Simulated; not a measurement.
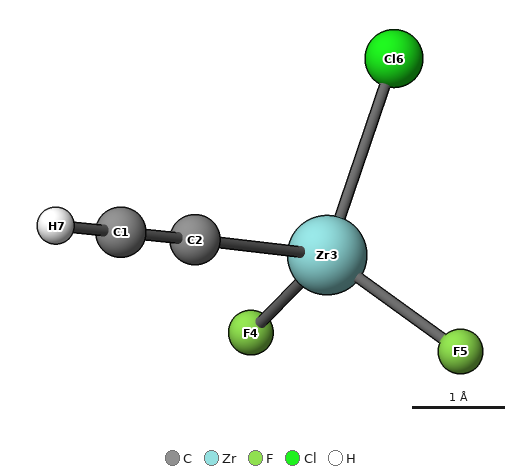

Figure 1. The starting structure (ball-and-stick view, seen at a tilt; atoms are numbered from 1 in the order of the input). Sticks mark near contacts.

## Molecular dynamics, with input and output: C$_{2}$HClF$_{2}$Zr

The run: molecular dynamics of C$_{2}$HClF$_{2}$Zr, SMILES C#[C][Zr]([F])([F])[Cl]. Method and program: RKS revPBE/def2-SVP.

The geometry comes from this level: PBE0-D4/def2-TZVP. Figures and captions count atoms from 1; the log counts them from 0 in places.

The input:
```yaml
crystal:
  periodic: [false, false, false]
  atoms:
    - {symbol: C, position_ang: [1.694350, -0.989679, 1.071175]}
    - {symbol: C, position_ang: [0.778304, -0.463976, 0.470649]}
    - {symbol: Zr, position_ang: [-0.848843, 0.462938, -0.619315]}
    - {symbol: F, position_ang: [-2.024903, -0.884533, -1.213578]}
    - {symbol: F, position_ang: [-0.137925, 1.377542, -2.105924]}
    - {symbol: Cl, position_ang: [-1.960168, 1.949075, 0.797783]}
    - {symbol: H, position_ang: [2.499184, -1.451376, 1.599201]}
basis:
  gaussian: {orbitals: def2-SVP}
hamiltonian: {xc: {name: revPBE}}
md: {timestep: 1 fs, n_steps: 20, ensemble: nvt_nose_hoover, temperature: 500, initial_velocities: maxwell_boltzmann, seed: 446}
```

Machine: 4 threads of Intel Xeon @ 2.80GHz, 23 GiB of memory available, shared host.

Launched with:
```bash
dft run in.yaml --threads 4 --pin off --events-out ev --progress --plain --max-ram 10444MiB
```

Log:
```
Functional definition: revPBE
  name "revPBE"
  cite "Zhang & Yang, Phys. Rev. Lett. 80, 890 (1998) doi:10.1103/PhysRevLett.80.890"
  cite "Perdew, Burke & Ernzerhof, Phys. Rev. Lett. 77, 3865 (1996) doi:10.1103/PhysRevLett.77.3865"
  parameter kappa = 1.245
  parameter beta = 0.06672455060314922
  exchange = pbe_x(kappa = kappa, mu = beta*pi^2/3)
  correlation = pbe_c(beta = beta)
1143 factors; their error is unknown
mean field evaluation 1: about -21309.7830 eV, gradient 6.4e1 eV
mean field evaluation 2: about -21182.1069 eV, gradient 2.3e2 eV
mean field evaluation 4: about -21314.6555 eV, gradient 4.0e1 eV
mean field evaluation 8: about -21319.0297 eV, gradient 1.8e-1 eV
mean field evaluation 16: about -21318.9837 eV, gradient 1.2e-3 eV
mean field -21318.98372562 eV, -783.4582013902 hartree, gradient 2.7e-5 eV, S^2 0.000000; 0 other end points of the search recorded, 0 dependent functions left out
the calculation of the forces begins
reference -21318.98382131 eV, -783.4582049067 hartree; 30, 30 occupied and 80, 80 virtual orbitals, 1143 factors
md step     0: t =     0.00 fs  T =   500.0 K  F+E_penalty+E_count = -21318.98372562 eV  E_kin = 0.323150 eV  conserved = -21318.66057562 eV  (30 SCF iters)
these checks for a lower state are left out or cut short: starts, cluster_reference, orbital_swaps, neighbouring_geometries, increment
1143 factors; their error is unknown
mean field -21318.98192576 eV, -783.4581352466 hartree, gradient 1.7e-5 eV, S^2 0.000000; 0 other end points of the search recorded, 0 dependent functions left out
[... from here on the field's lines of each further geometry are left out, up to the last ...]
md step     1: t =     1.00 fs  T =   497.0 K  F+E_penalty+E_count = -21318.98192576 eV  E_kin = 0.321241 eV  conserved = -21318.66068454 eV  (31 SCF iters)
md step     2: t =     2.00 fs  T =   501.8 K  F+E_penalty+E_count = -21318.98559981 eV  E_kin = 0.324327 eV  conserved = -21318.66127336 eV  (31 SCF iters)
md step     3: t =     3.00 fs  T =   501.6 K  F+E_penalty+E_count = -21318.98600151 eV  E_kin = 0.324191 eV  conserved = -21318.66181063 eV  (31 SCF iters)
md step     4: t =     4.00 fs  T =   484.7 K  F+E_penalty+E_count = -21318.97508456 eV  E_kin = 0.313243 eV  conserved = -21318.66184190 eV  (31 SCF iters)
md step     5: t =     5.00 fs  T =   450.0 K  F+E_penalty+E_count = -21318.95225172 eV  E_kin = 0.290827 eV  conserved = -21318.66142746 eV  (31 SCF iters)
md step     6: t =     6.00 fs  T =   406.6 K  F+E_penalty+E_count = -21318.92372226 eV  E_kin = 0.262814 eV  conserved = -21318.66091876 eV  (31 SCF iters)
md step     7: t =     7.00 fs  T =   366.3 K  F+E_penalty+E_count = -21318.89732318 eV  E_kin = 0.236759 eV  conserved = -21318.66059141 eV  (31 SCF iters)
md step     8: t =     8.00 fs  T =   337.0 K  F+E_penalty+E_count = -21318.87822002 eV  E_kin = 0.217776 eV  conserved = -21318.66049715 eV  (31 SCF iters)
md step     9: t =     9.00 fs  T =   321.1 K  F+E_penalty+E_count = -21318.86800977 eV  E_kin = 0.207553 eV  conserved = -21318.66054875 eV  (31 SCF iters)
md step    10: t =    10.00 fs  T =   317.7 K  F+E_penalty+E_count = -21318.86590516 eV  E_kin = 0.205331 eV  conserved = -21318.66071943 eV  (31 SCF iters)
md step    11: t =    11.00 fs  T =   322.2 K  F+E_penalty+E_count = -21318.86908725 eV  E_kin = 0.208215 eV  conserved = -21318.66108424 eV  (32 SCF iters)
md step    12: t =    12.00 fs  T =   325.9 K  F+E_penalty+E_count = -21318.87185770 eV  E_kin = 0.210616 eV  conserved = -21318.66153747 eV  (32 SCF iters)
md step    13: t =    13.00 fs  T =   319.2 K  F+E_penalty+E_count = -21318.86756001 eV  E_kin = 0.206291 eV  conserved = -21318.66166279 eV  (33 SCF iters)
md step    14: t =    14.00 fs  T =   300.2 K  F+E_penalty+E_count = -21318.85468818 eV  E_kin = 0.193995 eV  conserved = -21318.66119500 eV  (32 SCF iters)
md step    15: t =    15.00 fs  T =   279.6 K  F+E_penalty+E_count = -21318.84052343 eV  E_kin = 0.180674 eV  conserved = -21318.66046879 eV  (31 SCF iters)
md step    16: t =    16.00 fs  T =   273.3 K  F+E_penalty+E_count = -21318.83602278 eV  E_kin = 0.176623 eV  conserved = -21318.66014601 eV  (31 SCF iters)
md step    17: t =    17.00 fs  T =   288.5 K  F+E_penalty+E_count = -21318.84604819 eV  E_kin = 0.186439 eV  conserved = -21318.66050080 eV  (31 SCF iters)
md step    18: t =    18.00 fs  T =   317.6 K  F+E_penalty+E_count = -21318.86533184 eV  E_kin = 0.205258 eV  conserved = -21318.66114043 eV  (31 SCF iters)
md step    19: t =    19.00 fs  T =   346.4 K  F+E_penalty+E_count = -21318.88411705 eV  E_kin = 0.223853 eV  conserved = -21318.66153644 eV  (30 SCF iters)
the calculation of the forces begins
reference -21318.89598593 eV, -783.4549770163 hartree; 30, 30 occupied and 80, 80 virtual orbitals, 1143 factors
1143 factors; their error is unknown
mean field evaluation 192: about -21318.9445 eV, gradient 1.3e-1 eV
mean field -21318.89588907 eV, -783.4549734568 hartree, gradient 2.2e-5 eV, S^2 0.000000; 1 other end points of the search recorded, 0 dependent functions left out
the calculation of the forces begins
reference -21318.89598593 eV, -783.4549770163 hartree; 30, 30 occupied and 80, 80 virtual orbitals, 1143 factors
md step    20: t =    20.00 fs  T =   364.8 K  F+E_penalty+E_count = -21318.89588907 eV  E_kin = 0.235780 eV  conserved = -21318.66161777 eV  (30 SCF iters)
```

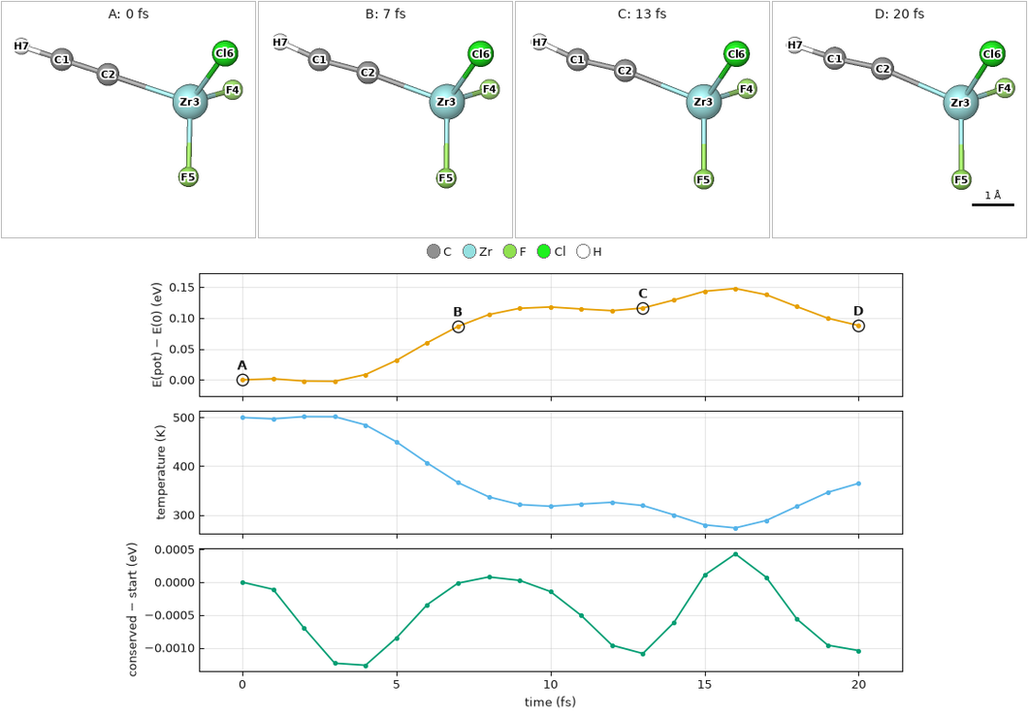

Figure 2. Frames of the molecular dynamics (ball-and-stick, seen at a tilt) above the curves, on which the letters mark them. The trajectory kept here has 21 frames over 20 fs. The temperature starts at 500 K, ranges from 273 to 502 K and averages 314 K over the second half. The potential energy ends 0.088 eV above its first value. The conserved quantity stays within 0.0017 eV. After an unweighted best fit of the last frame on the first, the root-mean-square displacement is 0.10 Å, and C2 has moved furthest (0.16 Å).

```
Total energy: -21318.89598593 eV, -783.4549770163 hartree
Atom 0 at     1.642960    -0.933290     1.103617 Å, force    -0.087737    -0.156423     0.213758 eV/Å
Atom 1 at     0.650425    -0.380437     0.614902 Å, force     0.488005    -0.190464    -0.002624 eV/Å
Atom 2 at    -0.842048     0.446759    -0.641246 Å, force    -0.284680     0.530712    -1.647548 eV/Å
Atom 3 at    -2.071302    -0.919144    -1.189834 Å, force     0.128161     0.047621     0.017112 eV/Å
Atom 4 at    -0.157609     1.491526    -2.152078 Å, force    -0.215723    -0.634332     0.743878 eV/Å
Atom 5 at    -1.879549     1.901147     0.806295 Å, force    -0.483314     0.558950     0.507821 eV/Å
Atom 6 at     2.430581    -1.464929     1.601510 Å, force     0.455287    -0.156064     0.167602 eV/Å
Dipole moment:     0.325675    -0.249170     0.149507 e Å
```

Trajectory as extended XYZ (Å, eV, eV/Å), 21 frames, from step=0 to step=20:
```
7
Properties=species:S:1:pos:R:3:forces:R:3 step=0 time_fs=0.0 energy=-21318.98373 temperature=500.0
C     1.6944   -0.9897    1.0712    1.4686  -0.8448   0.9579
C     0.7783   -0.4640    0.4706   -1.7315   0.9908  -1.1426
Zr   -0.8488    0.4629   -0.6193    0.1474   0.0148   0.3494
F    -2.0249   -0.8845   -1.2136   -0.4306  -0.5126  -0.2250
F    -0.1379    1.3775   -2.1059    0.2748   0.3333  -0.5588
Cl   -1.9602    1.9491    0.7978   -0.2255   0.3023   0.2896
H     2.4992   -1.4514    1.5992    0.4969  -0.2839   0.3294
7
Properties=species:S:1:pos:R:3:forces:R:3 step=1 time_fs=1.0 energy=-21318.98193 temperature=497.0
C     1.6910   -0.9837    1.0696    1.2518  -0.7770   0.8642
C     0.7676   -0.4583    0.4766   -1.4833   0.8699  -1.0052
Zr   -0.8487    0.4612   -0.6195    0.1991   0.2075   0.1730
F    -2.0244   -0.8827   -1.2110   -0.5003  -0.5995  -0.2583
F    -0.1388    1.3840   -2.1090    0.2259   0.2558  -0.4443
Cl   -1.9551    1.9454    0.7970   -0.2583   0.3375   0.3272
H     2.4793   -1.4611    1.6056    0.5651  -0.2942   0.3435
7
Properties=species:S:1:pos:R:3:forces:R:3 step=2 time_fs=2.0 energy=-21318.98560 temperature=501.8
C     1.6886   -0.9783    1.0686    0.9865  -0.6892   0.7503
C     0.7556   -0.4519    0.4817   -0.9864   0.6083  -0.7099
Zr   -0.8484    0.4595   -0.6197    0.2252   0.4056  -0.0240
F    -2.0241   -0.8812   -1.2085   -0.5638  -0.6792  -0.2879
F    -0.1396    1.3907   -2.1123    0.1768   0.1764  -0.3277
Cl   -1.9501    1.9418    0.7962   -0.2905   0.3725   0.3646
H     2.4649   -1.4736    1.6153    0.4522  -0.1944   0.2346
7
Properties=species:S:1:pos:R:3:forces:R:3 step=3 time_fs=3.0 energy=-21318.98600 temperature=501.6
C     1.6871   -0.9735    1.0683    0.6792  -0.5937   0.6301
C     0.7429   -0.4450    0.4862   -0.3161   0.2492  -0.3093
Zr   -0.8482    0.4578   -0.6199    0.2270   0.6034  -0.2371
F    -2.0241   -0.8801   -1.2062   -0.6191  -0.7495  -0.3129
F    -0.1403    1.3974   -2.1157    0.1283   0.0965  -0.2113
Cl   -1.9452    1.9384    0.7956   -0.3220   0.4069   0.4014
H     2.4548   -1.4879    1.6272    0.2226  -0.0128   0.0392
7
Properties=species:S:1:pos:R:3:forces:R:3 step=4 time_fs=4.0 energy=-21318.97508 temperature=484.7
C     1.6861   -0.9691    1.0685    0.3114  -0.4758   0.4884
C     0.7300   -0.4379    0.4905    0.4362  -0.1553   0.1363
Zr   -0.8480    0.4562   -0.6202    0.2084   0.7939  -0.4602
F    -2.0245   -0.8793   -1.2041   -0.6645  -0.8081  -0.3325
F    -0.1410    1.4042   -2.1193    0.0814   0.0172  -0.0967
Cl   -1.9404    1.9350    0.7950   -0.3521   0.4401   0.4369
H     2.4468   -1.5024    1.6396   -0.0208   0.1879  -0.1722
7
Properties=species:S:1:pos:R:3:forces:R:3 step=5 time_fs=5.0 energy=-21318.95225 temperature=450.0
C     1.6853   -0.9651    1.0691   -0.1181  -0.3213   0.3126
C     0.7173   -0.4310    0.4949    1.1771  -0.5525   0.5680
Zr   -0.8477    0.4547   -0.6204    0.1760   0.9692  -0.6853
F    -2.0252   -0.8789   -1.2021   -0.6980  -0.8529  -0.3461
F    -0.1416    1.4109   -2.1229    0.0364  -0.0605   0.0147
Cl   -1.9356    1.9318    0.7946   -0.3805   0.4715   0.4703
H     2.4387   -1.5151    1.6502   -0.1928   0.3465  -0.3343
7
Properties=species:S:1:pos:R:3:forces:R:3 step=6 time_fs=6.0 energy=-21318.92372 temperature=406.6
C     1.6845   -0.9614    1.0699   -0.5791  -0.1327   0.1075
C     0.7057   -0.4244    0.4997    1.8220  -0.8951   0.9346
Zr   -0.8474    0.4533   -0.6208    0.1383   1.1212  -0.9029
F    -2.0262   -0.8790   -1.2003   -0.7182  -0.8820  -0.3530
F    -0.1421    1.4177   -2.1265   -0.0064  -0.1360   0.1219
Cl   -1.9310    1.9286    0.7943   -0.4066   0.5004   0.5009
H     2.4286   -1.5245    1.6577   -0.2499   0.4241  -0.4089
7
Properties=species:S:1:pos:R:3:forces:R:3 step=7 time_fs=7.0 energy=-21318.89732 temperature=366.3
C     1.6831   -0.9578    1.0708   -1.0180   0.0705  -0.1047
C     0.6955   -0.4186    0.5053    2.3009  -1.1447   1.1955
Zr   -0.8471    0.4519   -0.6212    0.1040   1.2424  -1.1037
F    -2.0276   -0.8795   -1.1986   -0.7241  -0.8942  -0.3531
F    -0.1427    1.4244   -2.1300   -0.0467  -0.2085   0.2241
Cl   -1.9265    1.9257    0.7942   -0.4301   0.5263   0.5277
H     2.4162   -1.5298    1.6613   -0.1859   0.4082  -0.3858
7
Properties=species:S:1:pos:R:3:forces:R:3 step=8 time_fs=8.0 energy=-21318.87822 temperature=337.0
C     1.6810   -0.9542    1.0717   -1.3662   0.2529  -0.2875
C     0.6871   -0.4138    0.5119    2.5600  -1.2727   1.3218
Zr   -0.8468    0.4508   -0.6218    0.0807   1.3271  -1.2788
F    -2.0293   -0.8805   -1.1972   -0.7151  -0.8885  -0.3462
F    -0.1433    1.4309   -2.1334   -0.0844  -0.2776   0.3204
Cl   -1.9221    1.9228    0.7942   -0.4507   0.5487   0.5503
H     2.4020   -1.5312    1.6611   -0.0243   0.3100  -0.2800
7
Properties=species:S:1:pos:R:3:forces:R:3 step=9 time_fs=9.0 energy=-21318.86801 temperature=321.1
C     1.6778   -0.9503    1.0723   -1.5421   0.3628  -0.3893
C     0.6808   -0.4099    0.5195    2.5618  -1.2596   1.2954
Zr   -0.8464    0.4497   -0.6225    0.0734   1.3720  -1.4218
F    -2.0315   -0.8819   -1.1959   -0.6912  -0.8650  -0.3327
F    -0.1440    1.4374   -2.1367   -0.1193  -0.3426   0.4100
Cl   -1.9178    1.9201    0.7943   -0.4681   0.5671   0.5682
H     2.3876   -1.5296    1.6583    0.1856   0.1654  -0.1299
7
Properties=species:S:1:pos:R:3:forces:R:3 step=10 time_fs=10.0 energy=-21318.86590 temperature=317.7
C     1.6733   -0.9461    1.0726   -1.4584   0.3360  -0.3491
C     0.6765   -0.4071    0.5281    2.2867  -1.0965   1.1101
Zr   -0.8461    0.4489   -0.6233    0.0831   1.3769  -1.5293
F    -2.0340   -0.8838   -1.1948   -0.6531  -0.8244  -0.3130
F    -0.1447    1.4436   -2.1397   -0.1512  -0.4031   0.4922
Cl   -1.9137    1.9176    0.7946   -0.4823   0.5816   0.5812
H     2.3750   -1.5265    1.6542    0.3753   0.0295   0.0080
7
Properties=species:S:1:pos:R:3:forces:R:3 step=11 time_fs=11.0 energy=-21318.86909 temperature=322.2
C     1.6677   -0.9417    1.0726   -1.0513   0.1194  -0.1193
C     0.6741   -0.4051    0.5377    1.7406  -0.7883   0.7754
Zr   -0.8457    0.4481   -0.6243    0.1063   1.3451  -1.6022
F    -2.0368   -0.8861   -1.1938   -0.6019  -0.7681  -0.2880
F    -0.1455    1.4497   -2.1426   -0.1796  -0.4583   0.5661
Cl   -1.9096    1.9152    0.7951   -0.4933   0.5921   0.5893
H     2.3659   -1.5231    1.6503    0.4792  -0.0420   0.0787
7
Properties=species:S:1:pos:R:3:forces:R:3 step=12 time_fs=12.0 energy=-21318.87186 temperature=325.9
C     1.6612   -0.9372    1.0725   -0.3281  -0.2915   0.2979
C     0.6731   -0.4038    0.5479    0.9692  -0.3607   0.3228
Zr   -0.8454    0.4475   -0.6255    0.1356   1.2830  -1.6448
F    -2.0399   -0.8888   -1.1930   -0.5393  -0.6982  -0.2585
F    -0.1463    1.4555   -2.1451   -0.2041  -0.5077   0.6308
Cl   -1.9057    1.9130    0.7957   -0.5012   0.5989   0.5927
H     2.3614   -1.5200    1.6470    0.4679  -0.0239   0.0590
7
Properties=species:S:1:pos:R:3:forces:R:3 step=13 time_fs=13.0 energy=-21318.86756 temperature=319.2
C     1.6544   -0.9329    1.0726    0.5987  -0.8272   0.8280
C     0.6729   -0.4027    0.5583    0.0716   0.1319  -0.1880
Zr   -0.8450    0.4470   -0.6268    0.1609   1.1989  -1.6646
F    -2.0433   -0.8918   -1.1924   -0.4672  -0.6173  -0.2255
F    -0.1473    1.4611   -2.1473   -0.2241  -0.5506   0.6855
Cl   -1.9020    1.9110    0.7964   -0.5063   0.6023   0.5921
H     2.3614   -1.5172    1.6443    0.3664   0.0620  -0.0275
7
Properties=species:S:1:pos:R:3:forces:R:3 step=14 time_fs=14.0 energy=-21318.85469 temperature=300.2
C     1.6481   -0.9293    1.0735    1.5237  -1.3564   1.3401
C     0.6727   -0.4016    0.5686   -0.7976   0.6057  -0.6709
Zr   -0.8446    0.4467   -0.6284    0.1716   1.1018  -1.6705
F    -2.0469   -0.8951   -1.1918   -0.3879  -0.5282  -0.1902
F    -0.1484    1.4664   -2.1491   -0.2392  -0.5864   0.7292
Cl   -1.8984    1.9091    0.7974   -0.5088   0.6027   0.5880
H     2.3650   -1.5138    1.6414    0.2382   0.1608  -0.1258
7
Properties=species:S:1:pos:R:3:forces:R:3 step=15 time_fs=15.0 energy=-21318.84052 temperature=279.6
C     1.6431   -0.9267    1.0753    2.2079  -1.7307   1.6923
C     0.6719   -0.3999    0.5784   -1.4554   0.9617  -1.0288
Zr   -0.8442    0.4465   -0.6301    0.1587   1.0000  -1.6705
F    -2.0507   -0.8987   -1.1913   -0.3036  -0.4337  -0.1537
F    -0.1496    1.4714   -2.1506   -0.2490  -0.6145   0.7615
Cl   -1.8949    1.9074    0.7985   -0.5091   0.6006   0.5808
H     2.3708   -1.5089    1.6373    0.1505   0.2167  -0.1817
7
Properties=species:S:1:pos:R:3:forces:R:3 step=16 time_fs=16.0 energy=-21318.83602 temperature=273.3
C     1.6398   -0.9256    1.0786    2.4601  -1.8370   1.7826
C     0.6699   -0.3975    0.5873   -1.7461   1.1145  -1.1835
Zr   -0.8438    0.4464   -0.6319    0.1170   0.8993  -1.6701
F    -2.0547   -0.9026   -1.1910   -0.2165  -0.3363  -0.1169
F    -0.1510    1.4760   -2.1517   -0.2532  -0.6347   0.7817
Cl   -1.8916    1.9058    0.7997   -0.5074   0.5963   0.5711
H     2.3780   -1.5019    1.6314    0.1462   0.1978  -0.1649
7
Properties=species:S:1:pos:R:3:forces:R:3 step=17 time_fs=17.0 energy=-21318.84605 temperature=288.5
C     1.6385   -0.9259    1.0833    2.2129  -1.6410   1.5874
C     0.6665   -0.3942    0.5953   -1.6045   1.0269  -1.1060
Zr   -0.8433    0.4464   -0.6340    0.0459   0.8030  -1.6714
F    -2.0588   -0.9066   -1.1906   -0.1285  -0.2381  -0.0808
F    -0.1524    1.4804   -2.1524   -0.2517  -0.6466   0.7897
Cl   -1.8884    1.9044    0.8012   -0.5040   0.5901   0.5591
H     2.3866   -1.4930    1.6239    0.2299   0.1056  -0.0781
7
Properties=species:S:1:pos:R:3:forces:R:3 step=18 time_fs=18.0 energy=-21318.86533 temperature=317.6
C     1.6390   -0.9275    1.0893    1.5565  -1.2038   1.1728
C     0.6618   -0.3901    0.6024   -1.0838   0.7256  -0.8289
Zr   -0.8429    0.4464   -0.6362   -0.0505   0.7112  -1.6722
F    -2.0630   -0.9107   -1.1903   -0.0410  -0.1407  -0.0461
F    -0.1540    1.4844   -2.1527   -0.2447  -0.6503   0.7858
Cl   -1.8853    1.9032    0.8027   -0.4988   0.5820   0.5448
H     2.3975   -1.4831    1.6157    0.3623  -0.0239   0.0439
7
Properties=species:S:1:pos:R:3:forces:R:3 step=19 time_fs=19.0 energy=-21318.88412 temperature=346.4
C     1.6407   -0.9301    1.0962    0.7068  -0.6599   0.6692
C     0.6562   -0.3854    0.6088   -0.3288   0.2881  -0.4307
Zr   -0.8425    0.4466   -0.6387   -0.1641   0.6216  -1.6668
F    -2.0671   -0.9149   -1.1901    0.0449  -0.0452  -0.0133
F    -0.1558    1.4881   -2.1526   -0.2326  -0.6461   0.7703
Cl   -1.8823    1.9021    0.8044   -0.4920   0.5717   0.5278
H     2.4118   -1.4734    1.6079    0.4658  -0.1302   0.1435
7
Properties=species:S:1:pos:R:3:forces:R:3 step=20 time_fs=20.0 energy=-21318.89589 temperature=364.8
C     1.6430   -0.9333    1.1036   -0.0877  -0.1564   0.2138
C     0.6504   -0.3804    0.6149    0.4880  -0.1905  -0.0026
Zr   -0.8420    0.4468   -0.6412   -0.2847   0.5307  -1.6475
F    -2.0713   -0.9191   -1.1898    0.1282   0.0476   0.0171
F    -0.1576    1.4915   -2.1521   -0.2157  -0.6343   0.7439
Cl   -1.8795    1.9011    0.8063   -0.4833   0.5589   0.5078
H     2.4306   -1.4649    1.6015    0.4553  -0.1561   0.1676
```

Results in brief:

- outcome: finished
- mean temperature over the second half: 314 K
- trajectory: 20 steps, 20 fs
- ensemble: nvt_nose_hoover
- temperature in the input: 500 K
- time step: 1 fs
- potential energy (last step): −21318.8960 eV
- SCF solution under orbital rotations (last step): stable
- largest force (length of the vector) (last step): 1.754 eV/Å
- dipole moment (last step): 2.10 D
- wall time: 23 s (CPU time 81 s)
- peak memory: 0.18 GiB

So short a trajectory is not equilibrated. The temperature stays far from the 500 K of the thermostat over the second half: the run isn't equilibrated.
